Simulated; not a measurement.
# Ta_i (6-fold void) (+1) in a 40-atom cell of KTaO3 (Pm-3m), part 2 of 2

One charge state (+1) of a self-interstitial in KTaO3 (Pm-3m), run in a cell of 40 host atoms with 1 Ta put in.

Plane-wave PAW DFT, LDA; relaxation and single points of a defect supercell at fixed charge in a uniform background.

So far: Starting point; Geometry, LDA.

**3. Levels and charges at this geometry**

Level of this step: plane-wave PAW DFT, LDA; single point of a charged defect supercell on the structure relaxed with LDA.

The relaxed structure is kept and the sampling changed to a 2×2×2 shifted mesh. This run also reports how far each state near the gap is spread.

The sampling is now a 2×2×2 shifted mesh.

Contents of qp1.point/input.yaml:

```yaml
crystal:
  checkpoint: "../qp1.relax.run"
  host: checkpoint
total_charge: 1
basis:
  ecutwfc: 420
  xc_grid: 2
hamiltonian:
  xc: lda
kpoints:
  mp_grid: { grid: [2, 2, 2], shift: [0.5, 0.5, 0.5] }
scf:
  occupations: { method: fermi_dirac, width: 0.01 }
  max_iter: 100
output:
  forces: true
  eigenvalues: true
  charged_corrections:
    epsilon: 5.45
    static_epsilon: 231.95
    defect_position: [0.25, 0.25, 1.0]
  eigenstates: { localisation: true }
  populations: true
  band_densities: [{ bands: [v1, v1] }, { bands: [c1, c1] }]
  write_density: true
  write_potential: true
  volumetric_format: npy
checkpoint:
  write: "../qp1.point.run"
  compress: false
  write_wavefunctions: false
  write_every: 100000
```

On the command line:

```
$ dft run input.yaml --threads 4 --pin off --max-ram 6594MiB --backend cpu --events-out ev --progress --plain --runs-dir out
```

Numbers of over 12 decimals in the logs are rounded to 6 here.

What it wrote:

```text
[...]
crystal.checkpoint: the structure is that of <dir>, a `relax` run, at its step 18: its result, under lda at a charge of 1 e; 41 atoms read, 0 with a starting moment; no density is read with it (checkpoint.read); crystal.structure_sha256 for this input is
[...]
Crystal: 41 atoms, lattice volume = 493.780 Å³
Basis set: ecut = 420 eV, 9771 PW (Γ), exchange–correlation on 108×108×108 points (8 copies of the dense FFT grid, shifted against one another)
Bands: 207, of which v1, the nominal top of the filled ones, is band 166 counted from 1 (165 counted from 0)
Symmetry: 1 space group operations
[...]
k-points: 4 of 8 (time reversal used)
[...]
SCF iter   1: F=—  HF=-112496.721741 eV  |F-HF|=—  |Δ(HF+E_count)|=         —  Δρ=2.02e-2  dr2=2.32e0  ethr=1.77e-3  ⟨swp⟩=6.0  Hψ=3436  notcnv=0  defer=29
[...]
SCF iter  10: F=-112496.108384 eV  HF=-112496.108384 eV  |F-HF|=3.65e-8  |Δ(HF+E_count)|=   1.71e-7  Δρ=4.11e-6  dr2=8.39e-8  ethr=3.01e-11  ⟨swp⟩=16.5  Hψ=7136  notcnv=0
SCF 1 converged in 10 iterations: F = -112496.108384 eV  dr2 = 8.39e-8
[...]
SCF converged after 10 iterations
Free energy (F): -112496.108384 eV
[...]
Internal energy: -112496.108311 eV  (E = F + TS)
E sigma→0 (E₀):  -112496.108347 eV
Entropy (-TS):   -0.000073 eV (-0.002 meV/atom)
Fermi energy:    11.968145 eV
[...]
--- Forces (eV/Å), atoms counted from 1 ---
  atom   1  K      0.03103166     0.04651852     0.03603927
  atom   2  Ta     0.16214662     0.15501188    -0.03411681
  atom   3  O     -0.12619189     0.16377813    -0.05532571
  [... 1 atom left out ...]
  atom   5  O      0.14996102    -0.06755581    -0.02224555
  atom   6  K     -0.03139508    -0.04686176    -0.03660056
  [... 5 atoms left out ...]
  atom  12  Ta     0.08881136    -0.08739240     0.02857954
  [... 2 atoms left out ...]
  atom  15  O     -0.15235962     0.07201039     0.02164204
  [... 6 atoms left out ...]
  atom  22  Ta    -0.09315210     0.09150809    -0.02752471
  atom  23  O      0.12874564    -0.16526628     0.05508345
  [... 8 atoms left out ...]
  atom  32  Ta    -0.16360771    -0.15322791     0.03688948
  [... 8 atoms left out ...]
  atom  41  Ta     0.00030950     0.00005962     0.00039149
  max |Σ_I F_I| component: 1.58e-6 eV/Å
--- Charged-cell corrections in eV (Makov–Payne, q = +1.000 e, ε = 5.450 of the electrons, 231.950 with the ions) ---
[...]
E_corr1          = +0.474226  (monopole, q²α_M/2εL)
  F Makov-Payne    = n/a  (the rows are of the electrons' constant alone; dft place-levels tells what screens the charge)
[...]
--- Band table (eV) ---
[...]
[... further k-points left out ...]
--- Löwdin populations: 41 sites ---
  site symbol       q [e]
     0      K      8.0925
     1     Ta     11.5047
     2      O      6.6237
  [... 1 atom left out ...]
     4      O      6.6521
     5      K      8.0925
  [... 5 atoms left out ...]
    11     Ta     11.5390
  [... 2 atoms left out ...]
    14      O      6.6522
  [... 6 atoms left out ...]
    21     Ta     11.5385
    22      O      6.6240
  [... 8 atoms left out ...]
    31     Ta     11.5040
  [... 8 atoms left out ...]
    40     Ta     12.2418
  spilling = 0.005302 (of n_electrons = 332.000000)
--- Band densities, each state counted as filled ---
  window                                       electrons  max residual (eV)  cut levels
  bands: [v1, v1]                               2.000000             3.1e-9           0
  bands: [c1, c1]                               2.000000             8.1e-5           0
```

The job ended after 27 s (4 threads of Intel Xeon Platinum 8488C (Sapphire Rapids), shared host; peak memory 2.1 GiB).

Under LDA at a 2×2×2 shifted mesh the largest force component on this structure is 0.17 eV/Å, so it isn't at rest in these settings.

From eigenstates.tsv, first k-point; energies on the run's zero. The participation number counts the atoms that a state is spread over, of 41; bands count from 0.

```tsv
spin	band	energy (eV)	occupation	participation	largest share on	share
both	160	9.265	2.00	10.2	O30	0.12
both	161	9.321	2.00	16.2	O8	0.08
both	162	9.382	2.00	17.4	O9	0.08
both	163	9.384	2.00	19.7	O34	0.08
both	164	11.204	2.00	8.8	Ta41	0.25
both	165	11.886	2.00	5.3	Ta41	0.41
both	166	12.062	0.00	5.0	Ta41	0.42
both	167	12.211	0.00	2.7	Ta41	0.56
both	168	12.745	0.00	11.3	Ta7	0.14
both	169	12.852	0.00	18.8	Ta27	0.09
both	170	12.928	0.00	18.6	Ta7	0.08
```

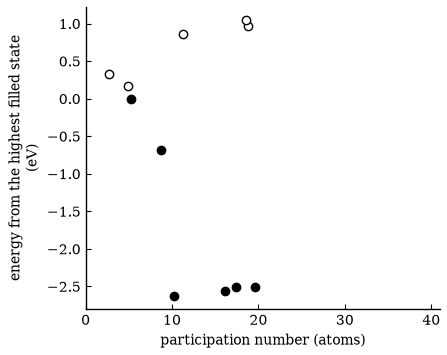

States next to the filling edge at the first k-point: energy against spread. Filled marks are occupied, open marks empty.

Under LDA at the first k-point of a 2×2×2 shifted mesh, the highest filled state is spread over 5 of 41 atoms, and the lowest empty one, 0.18 eV above it, is spread over 5 of 41 atoms.

Valence electrons by atom (Löwdin), nearest atoms first, with the excess over far atoms of the same element, which can also hold differences between inequivalent host sites (the log counts sites from 0):

```tsv
atom	distance from the centre (Å)	electrons	excess
Ta41	0.00	12.242	0.822
O23	2.01	6.624	-0.090
O3	2.02	6.624	-0.091
O5	2.13	6.652	-0.062
O15	2.14	6.652	-0.062
K1	2.41	8.092	-0.111
K6	2.41	8.092	-0.111
Ta22	2.76	11.538	0.119
```

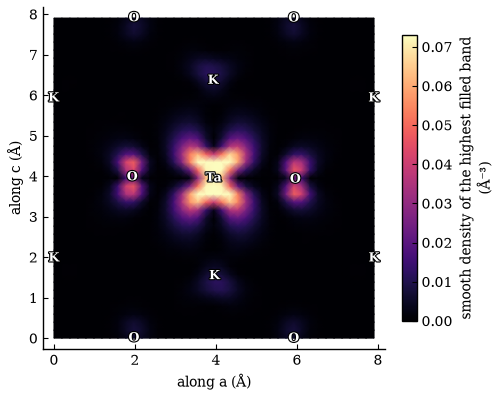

Smooth density of the highest filled band in the ac plane at fractional y = 0.250, through the centre, with atoms of K and O and Ta within 0.45 Å of it.

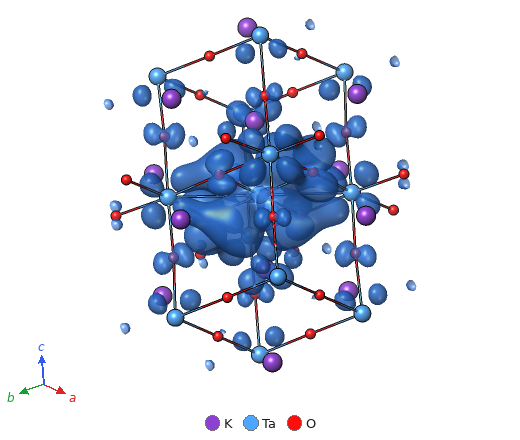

Surface of smooth density of the highest filled band = 0.011 Å⁻³, which holds about 70 % of the integral of its size. Atoms within 5.5 Å of the centre are drawn.

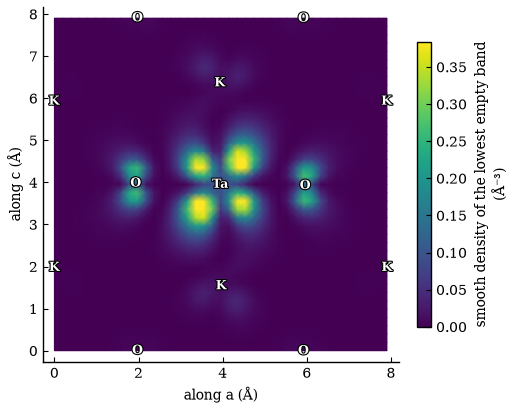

Smooth density of the lowest empty band in the ac plane at fractional y = 0.250, through the centre, with atoms of K and O and Ta within 0.45 Å of it.

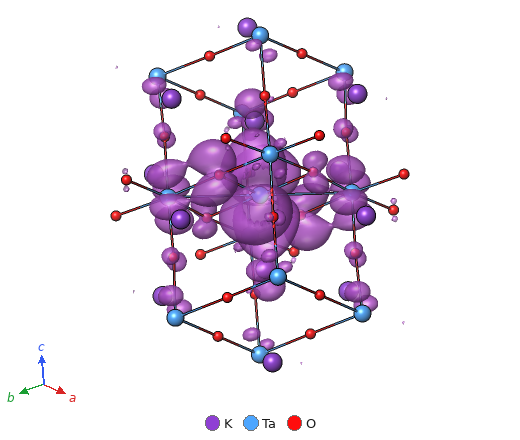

Surface of smooth density of the lowest empty band = 0.012 Å⁻³, which holds about 70 % of the integral of its size. Atoms within 5.5 Å of the centre are drawn.

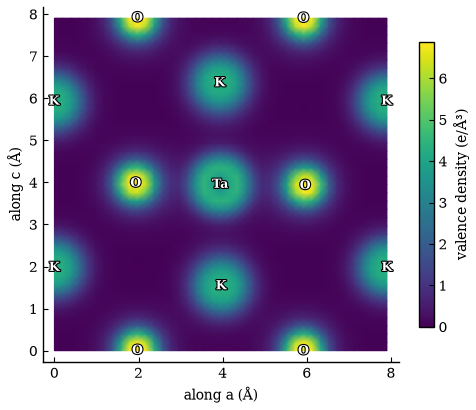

Valence density in the ac plane at fractional y = 0.250, through the centre, with atoms of K and O and Ta within 0.45 Å of it. It is the smooth field of the valence electrons, not physical close to the nuclei.

**4. Outcome**

| Item | Value |
| --- | --- |
| charge | +1 |
| total moment | none, the run has no spin polarisation |
| energy gained in the first finished relaxation of this state as set up | 5.31 eV, from the start as set up |
| largest displacement from the places given at the start | 0.44 Å |
| neighbours of Ta41 | O 2.02, O 2.02, O 2.13, O 2.13, K 2.41, K 2.41 Å |
| highest filled state at the first k-point | spread over 5 of 41 atoms |
| lowest empty state at the first k-point | 0.18 eV above it, spread over 5 of 41 atoms |

What this shows: At charge +1 the cell relaxes by 5.31 eV from its start (a figure that depends in part on that start) in its first finished relaxation; after the last one (LDA) atoms stand up to 0.44 Å from the places given at the start; at the first k-point the highest filled state is spread over 5 of 41 atoms and the lowest empty one lies 0.18 eV above it. The energy fell by 5.306 eV from the randomly displaced start; against the sites as typed, K6 ends farthest off, by 0.44 Å, once the mean shift is taken out. Filled and empty levels lie under 1 eV apart, and no spin-polarised run was made, so a triplet could lie lower. Keep in mind: the images are only 7.9 Å apart; the static dielectric constant is over ten times the electronic one, which points to a soft mode and may be far too large; LDA makes the gap too small and tends to spread out bound carriers; spin–orbit coupling, which can matter with heavy atoms, is left out; force components of up to 0.17 eV/Å remain in a run at the final settings.

[Logs are printed without paths, hosts, clocks, repeated set-up lines and the standing remarks that a program may print on its own settings, such as how far it seeks lower states.]

[Hosts, paths, dates, database ids (printed as entryN), source tags and the programs' standing remarks are cut or masked in the printed files.]

[A defect's name tells the site on which it was built; relaxed atoms can leave that site.]

[For some hosts the program warned that the k-mesh of the response run may be too coarse for force constants and the static dielectric constant; such warnings are not shown here.]
